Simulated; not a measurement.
# ε₂ of BeTe: PBEsol, LDA and PBE compared

BeTe in the cubic space group F4̄3m; a = 5.626 Å. The same cell was run with PBEsol, LDA and PBE on 10 × 10 × 10 k-points with the bands interpolated in between, for independent particles. The plot shows ε₂.

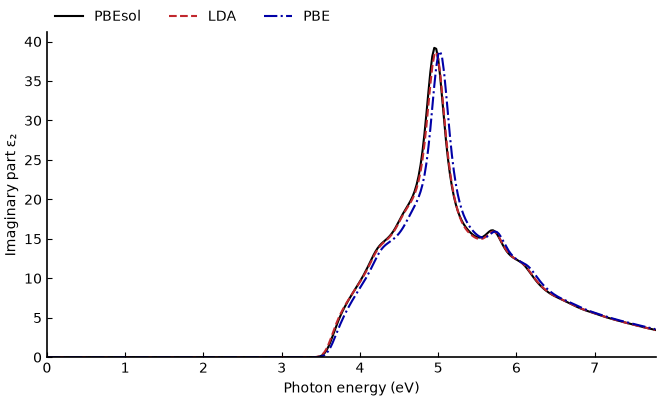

| functional | smallest vertical gap (eV) | ε∞ | one peak of ε₂ (eV) |
| --- | --- | --- | --- |
| PBEsol | 3.62 | 8.13 | 5.0 |
| LDA | 3.62 | 8.10 | 5.0 |
| PBE | 3.63 | 7.99 | 5.0 |

The vertical gaps agree to within 0.01 eV. The attraction between electron and hole is left out; it would move strength to lower energies. Local fields are left out. With PBEsol the smallest gap of all, 1.86 eV, is indirect; the weak absorption that sets in there needs phonons and is missing here. All of these functionals as a rule give too small a gap. Spin–orbit coupling, sizeable for Te, isn't included.

Unless a measurement is named, the values are calculated.

Measured cost of the runs behind these results (SCF, optical response and bands, BeTe, 2 atoms, k-mesh 7×7×7, cutoff 420 eV, dense mesh 10×10×10), all on 4 threads of Arm Neoverse V2, shared host:

| level | wall time |
| --- | --- |
| PBEsol | 5.5 s |
| LDA | 5.5 s |
| PBE | 5.5 s |
